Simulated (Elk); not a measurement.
# Be2C (Fm-3m): optical spectra by all-electron TDDFT kernels and BSE, part 2 of 2

Can a cheap TDDFT kernel stand in for the Bethe-Salpeter equation in Be2C (Fm-3m)?

Elk 11.2.3 (patched build); PBE with a scissors shift, linear response and BSE, all-electron APW+lo. Known limits of the many-body steps: not at the basis limit; coarse k mesh; bindings not settled in the k mesh.

So far. Step 7 (Bootstrap kernel): ε(0) = 7.91, tallest peak 38.8 at 7.73 eV. Step 8 (Adiabatic LDA kernel): ε(0) = 7.25, tallest peak 42.3 at 8.18 eV.

The database entry behind the starting cell differs from later determinations by our own check (0.1 to 0.3 % short, probably kX units), so it need not match the best structure at ambient conditions.

## Step 10: BSE

Level of this step: Bethe-Salpeter equation on PBE with a scissors shift, all-electron APW+lo (Elk).

Light makes an electron and a hole together. The Bethe-Salpeter equation adds their screened attraction and their exchange, in a window of bands around the gap.

elk.in reads:

```
tasks
  185
  186
  187

xctype
  20

rgkmax
  8.5

gmaxvr
  18.0

lmaxapw
  10

lmaxo
  8

nxlo
  2

lorbcnd
  .true.

autolinengy
  .true.

tshift
  .false.

ngridk
  4 4 4

vkloff
  0.05 0.15 0.25

nempty
  10

swidth
  0.00551

scissor
  0.02814

gmaxrf
  2.5

wplot
  277 100 0
  0.0 0.5107

optcomp
  1 1
  2 2
  3 3

nvbse
  4

ncbse
  4

sppath
  './'

avec
  -0.0000000000 4.0912570598 4.0912570598
  4.0912570598 0.0000000000 4.0912570598
  4.0912570598 4.0912570598 -0.0000000000

atoms
  2
  'Be.in'
  2
  0.2500000000 0.2500000000 0.2500000000
  0.7500000000 0.7500000000 0.7500000000
  'C.in'
  1
  0.0000000000 0.0000000000 0.0000000000
```

Started as:

```sh
$ OMP_NUM_THREADS=4 elk > log
```

Numbers of over 12 decimals in the logs are rounded to 6 here.

What it wrote:

```text
┌─────────────────────────────────┐
│ Elk code version 11.2.3 started │
└─────────────────────────────────┘

Info(readinput): the functional depends on the density's gradient
 muffin-tin radial points multiplied by    2.00000
 (not where nrmtscf is given)

┌────────────────────┐
│ Current task : 185 │
└────────────────────┘
Info(checkmt): changed muffin-tin radius of species 1 (Be) from   1.8000 to   1.7466
Info(checkmt): changed muffin-tin radius of species 2 (C) from   1.8000 to   1.7466

Info(writehmlbse): setting up BSE Hamiltonian matrix
Info(hmlxbse): 1 of 64 k-points
Info(hmlxbse): 2 of 64 k-points
[... further progress lines ...]

Info(writehmlbse): BSE Hamiltonian matrix written to HMLBSE.OUT

┌────────────────────┐
│ Current task : 186 │
└────────────────────┘
Info(writeevbse): diagonalising the BSE Hamiltonian matrix

Info(writeevbse):
 BSE eigenvectors and eigenvalues written to EVBSE.OUT
 BSE eigenvalues written to EIGVAL_BSE.OUT

┌────────────────────┐
│ Current task : 187 │
└────────────────────┘

Info(dielectric_bse):
 dielectric tensor written to EPSILON_BSE_ij.OUT
 for components
  i = 1, j = 1
  i = 2, j = 2
  i = 3, j = 3

┌──────────────────┐
│ Elk code stopped │
└──────────────────┘
```

It took 52 s on 4 threads of Arm Neoverse V1, shared host; peak memory 0.15 GiB; 3.6 min of CPU time.

ε(0) = 8.29, tallest peak 38.6 at 7.17 eV; lowest state 4.552 eV.

The ε₂, BSE has structure finer than the step of the table below, so its rows give means over 0.5 eV, whole bins alone (the curve runs from 0 to 13.8 eV). Peaks (eV: height): 4.82: 10.1, 7.17: 38.6.

Broadening 0.15 eV; scissors 0.77 eV from TB09; shifted mesh; transition window only; mean of xx, yy and zz. Limits: finite bands, cutoff and mesh; coarse k mesh; exciton not shown settled in the k mesh. The ε₂, BSE by photon energy; means over each step:

```tsv
photon energy (eV)	ε₂, BSE
0.5	0.0247
1.0	0.0515
1.5	0.0829
2.0	0.123
2.5	0.179
3.0	0.267
3.5	0.436
4.0	0.950
4.5	5.02
5.0	7.98
5.5	3.03
6.0	8.66
6.5	26.4
7.0	35.0
7.5	28.5
8.0	11.4
8.5	4.82
9.0	3.63
9.5	2.65
10.0	1.81
10.5	2.04
11.0	2.86
11.5	3.01
12.0	2.64
12.5	1.96
13.0	1.65
13.5	1.39
```

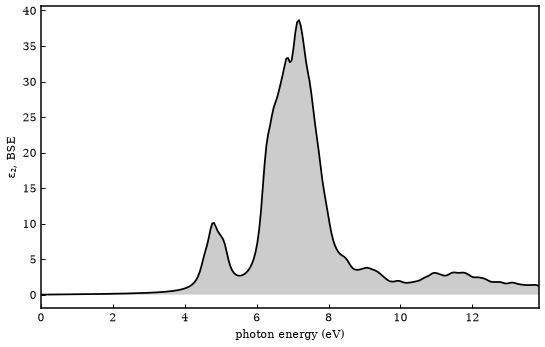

ε₂, BSE against photon energy.

## Step 11: BSE, triplet (no exchange term)

elk.in, as its differences from that of step 10:

```diff
@@ -65,2 +65,5 @@
 
+hxbse
+  .false.
+
 sppath
```

Started as:

```sh
$ OMP_NUM_THREADS=4 elk > log
```

What it wrote:

```text
┌─────────────────────────────────┐
│ Elk code version 11.2.3 started │
└─────────────────────────────────┘

Info(readinput): the functional depends on the density's gradient
 muffin-tin radial points multiplied by    2.00000
 (not where nrmtscf is given)

┌────────────────────┐
│ Current task : 185 │
└────────────────────┘
Info(checkmt): changed muffin-tin radius of species 1 (Be) from   1.8000 to   1.7466
Info(checkmt): changed muffin-tin radius of species 2 (C) from   1.8000 to   1.7466

Info(writehmlbse): setting up BSE Hamiltonian matrix
Info(hmldbse): 1 of 64 k-points
Info(hmldbse): 2 of 64 k-points
[... further progress lines ...]

Info(writehmlbse): BSE Hamiltonian matrix written to HMLBSE.OUT

┌────────────────────┐
│ Current task : 186 │
└────────────────────┘
Info(writeevbse): diagonalising the BSE Hamiltonian matrix

Info(writeevbse):
 BSE eigenvectors and eigenvalues written to EVBSE.OUT
 BSE eigenvalues written to EIGVAL_BSE.OUT

┌────────────────────┐
│ Current task : 187 │
└────────────────────┘

Info(dielectric_bse):
 dielectric tensor written to EPSILON_BSE_ij.OUT
 for components
  i = 1, j = 1
  i = 2, j = 2
  i = 3, j = 3

┌──────────────────┐
│ Elk code stopped │
└──────────────────┘
```

The job ended after 35 s (4 threads; peak memory 0.14 GiB; 2.3 min of CPU time).

The lowest triplet lies at 4.524 eV; without spin-orbit coupling triplets are dark, so no spectrum is read.

## Step 12: BSE, no direct term

elk.in, as its differences from that of step 11:

```diff
@@ -65,3 +65,3 @@
 
-hxbse
+hdbse
   .false.
```

Started as:

```sh
$ OMP_NUM_THREADS=4 elk > log
```

What it wrote:

```text
┌─────────────────────────────────┐
│ Elk code version 11.2.3 started │
└─────────────────────────────────┘

Info(readinput): the functional depends on the density's gradient
 muffin-tin radial points multiplied by    2.00000
 (not where nrmtscf is given)

┌────────────────────┐
│ Current task : 185 │
└────────────────────┘
Info(checkmt): changed muffin-tin radius of species 1 (Be) from   1.8000 to   1.7466
Info(checkmt): changed muffin-tin radius of species 2 (C) from   1.8000 to   1.7466

Info(writehmlbse): setting up BSE Hamiltonian matrix
Info(hmlxbse): 1 of 64 k-points
Info(hmlxbse): 2 of 64 k-points
[... further progress lines ...]

Info(writehmlbse): BSE Hamiltonian matrix written to HMLBSE.OUT

┌────────────────────┐
│ Current task : 186 │
└────────────────────┘
Info(writeevbse): diagonalising the BSE Hamiltonian matrix

Info(writeevbse):
 BSE eigenvectors and eigenvalues written to EVBSE.OUT
 BSE eigenvalues written to EIGVAL_BSE.OUT

┌────────────────────┐
│ Current task : 187 │
└────────────────────┘

Info(dielectric_bse):
 dielectric tensor written to EPSILON_BSE_ij.OUT
 for components
  i = 1, j = 1
  i = 2, j = 2
  i = 3, j = 3

┌──────────────────┐
│ Elk code stopped │
└──────────────────┘
```

Elapsed: 18 s, on 4 threads; peak memory 0.15 GiB; 84 s of CPU time.

ε(0) = 7.00, tallest peak 41.7 at 8.28 eV; lowest state 5.022 eV.

## Step 13: BSE, fewer transitions

elk.in, as its differences from that of step 12:

```diff
@@ -60,9 +60,6 @@
 nvbse
-  4
+  3
 
 ncbse
-  4
-
-hdbse
-  .false.
+  3
```

Started as:

```sh
$ OMP_NUM_THREADS=4 elk > log
```

What it wrote:

```text
┌─────────────────────────────────┐
│ Elk code version 11.2.3 started │
└─────────────────────────────────┘

Info(readinput): the functional depends on the density's gradient
 muffin-tin radial points multiplied by    2.00000
 (not where nrmtscf is given)

┌────────────────────┐
│ Current task : 185 │
└────────────────────┘
Info(checkmt): changed muffin-tin radius of species 1 (Be) from   1.8000 to   1.7466
Info(checkmt): changed muffin-tin radius of species 2 (C) from   1.8000 to   1.7466

Info(writehmlbse): setting up BSE Hamiltonian matrix
Info(hmlxbse): 1 of 64 k-points
Info(hmlxbse): 2 of 64 k-points
[... further progress lines ...]

Info(writehmlbse): BSE Hamiltonian matrix written to HMLBSE.OUT

┌────────────────────┐
│ Current task : 186 │
└────────────────────┘
Info(writeevbse): diagonalising the BSE Hamiltonian matrix

Info(writeevbse):
 BSE eigenvectors and eigenvalues written to EVBSE.OUT
 BSE eigenvalues written to EIGVAL_BSE.OUT

┌────────────────────┐
│ Current task : 187 │
└────────────────────┘

Info(dielectric_bse):
 dielectric tensor written to EPSILON_BSE_ij.OUT
 for components
  i = 1, j = 1
  i = 2, j = 2
  i = 3, j = 3

┌──────────────────┐
│ Elk code stopped │
└──────────────────┘
```

Run time: 37 s. Hardware: 4 threads; peak memory 0.11 GiB.

ε(0) = 7.96, tallest peak 39.2 at 7.22 eV; lowest state 4.553 eV.

## Step 14: BSE, beyond Tamm-Dancoff

elk.in, as its differences from that of step 13:

```diff
@@ -60,6 +60,9 @@
 nvbse
-  3
+  4
 
 ncbse
-  3
+  4
+
+bsefull
+  .true.
```

Started as:

```sh
$ OMP_NUM_THREADS=4 elk > log
```

What it wrote:

```text
┌─────────────────────────────────┐
│ Elk code version 11.2.3 started │
└─────────────────────────────────┘

Info(readinput): the functional depends on the density's gradient
 muffin-tin radial points multiplied by    2.00000
 (not where nrmtscf is given)

┌────────────────────┐
│ Current task : 185 │
└────────────────────┘
Info(checkmt): changed muffin-tin radius of species 1 (Be) from   1.8000 to   1.7466
Info(checkmt): changed muffin-tin radius of species 2 (C) from   1.8000 to   1.7466

Info(writehmlbse): setting up BSE Hamiltonian matrix
Info(hmlxbse): 1 of 64 k-points
Info(hmlxbse): 3 of 64 k-points
[... further progress lines ...]

Info(writehmlbse): BSE Hamiltonian matrix written to HMLBSE.OUT

┌────────────────────┐
│ Current task : 186 │
└────────────────────┘
Info(writeevbse): diagonalising the BSE Hamiltonian matrix

Info(writeevbse):
 BSE eigenvectors and eigenvalues written to EVBSE.OUT
 BSE eigenvalues written to EIGVAL_BSE.OUT

┌────────────────────┐
│ Current task : 187 │
└────────────────────┘

Info(dielectric_bse):
 dielectric tensor written to EPSILON_BSE_ij.OUT
 for components
  i = 1, j = 1
  i = 2, j = 2
  i = 3, j = 3

┌──────────────────┐
│ Elk code stopped │
└──────────────────┘
```

Elapsed: 2 min, on 4 threads; peak memory 0.22 GiB; 5.9 min of CPU time.

ε(0) = 8.30, tallest peak 38.9 at 7.17 eV; lowest state 4.551 eV.

## Step 15: BSE, a keyword of another program

elk.in, as its differences from that of step 14:

```diff
@@ -65,4 +65,4 @@
 
-bsefull
-  .true.
+nbandso
+  4
```

Started as:

```sh
$ OMP_NUM_THREADS=4 elk > log
```

What it wrote:

```text
┌─────────────────────────────────┐
│ Elk code version 11.2.3 started │
└─────────────────────────────────┘

Error(readinput): invalid block name : nbandso
```

Elapsed: 0.01 s, on 4 threads; peak memory 0.05 GiB.

The run stopped with an error after 0.01 s.

The program's words: Error(readinput): invalid block name : nbandso

The fault put into this input: a keyword that this program doesn't know.

## Step 16: The spectra together

All on the shifted 4×4×4 mesh, broadened by 0.15 eV. Times are wall times on 4 threads of Arm Neoverse V1, shared host, good to a factor of about two. BSE times leave out the screening step.

```tsv
level	ε(0)	tallest peak (eV)	height	lowest state (eV)	binding (eV)	time
independent particles	7.51	8.13	42.9	-	-	1.5 s
RPA with local fields	7.13	8.18	41.7	-	-	2.5 s
bootstrap kernel	7.91	7.73	38.8	-	-	2.5 s
adiabatic LDA kernel	7.25	8.18	42.3	-	-	3 s
BSE	8.29	7.17	38.6	4.552	0.457	52 s
BSE, triplet (no exchange term)	-	-	-	4.524	0.484	35 s
BSE, no direct term	7.00	8.28	41.7	5.022	-0.013	18 s
BSE, fewer transitions	7.96	7.22	39.2	4.553	0.456	37 s
BSE, beyond Tamm-Dancoff	8.30	7.17	38.9	4.551	0.458	2 min
```

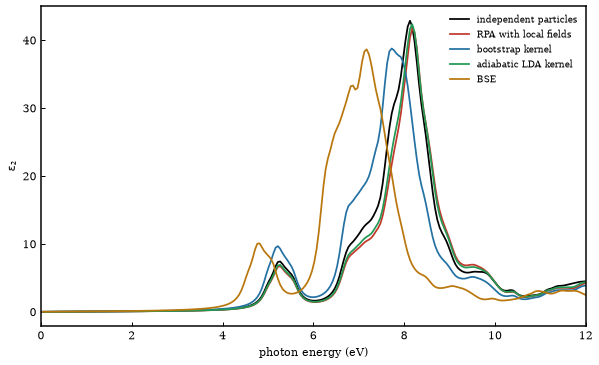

ε₂ at each level.

## Step 17: What came out

| Quantity | Value |
| --- | --- |
| PBE gap | 1.17 eV |
| TB09 gap | 1.81 eV (loop not fully converged; the shift rests on it) |
| lowest exciton, BSE | 4.55 eV (not settled in the k mesh) |
| kernel nearest to BSE | bootstrap kernel |

**Reading.** Judged by the weight under ε₂ up to 1 eV above the direct gap, bootstrap kernel comes nearest to BSE (79 % of it); the others hold 60 % (independent particles), 56 % (adiabatic LDA kernel) and 54 % (RPA with local fields). BSE puts the lowest exciton at 4.55 eV, 0.46 eV under the least direct gap on this mesh; one mesh cell's Coulomb term is 0.53 eV, so the binding is not shown settled. Local fields lower ε(0) from 7.51 to 7.13. BSE gives 8.29 from its narrow window of bands, against 7.00 without the direct term. No kernel puts its tallest peak under the direct gap; smaller peaks under it are not judged by this test. The variant «triplet (no exchange term)» moves the lowest state by −0.027 eV. The variant «no direct term» moves the lowest state by +0.470 eV. The variant «fewer transitions» moves the lowest state by +0.001 eV. The variant «beyond Tamm-Dancoff» moves the lowest state by under 1 meV. The mesh is coarse, so peak shapes are jagged and only trends between levels carry over. The shifted mesh breaks the symmetry, so axes that should agree can differ.

[Paths, hosts, dates, memory and timing lines, banners, echoed tables and standing remarks are left out of the program output.]

[Logs are printed without paths, hosts, clocks, repeated set-up lines and the standing remarks that a program may print on its own settings, such as how far it seeks lower states.]

[Runs of the session that timed out or met a known fault of the program may be left out.]

[Hosts, paths, dates, database ids (printed as entryN), source tags and the programs' standing remarks are cut or masked in the printed files.]
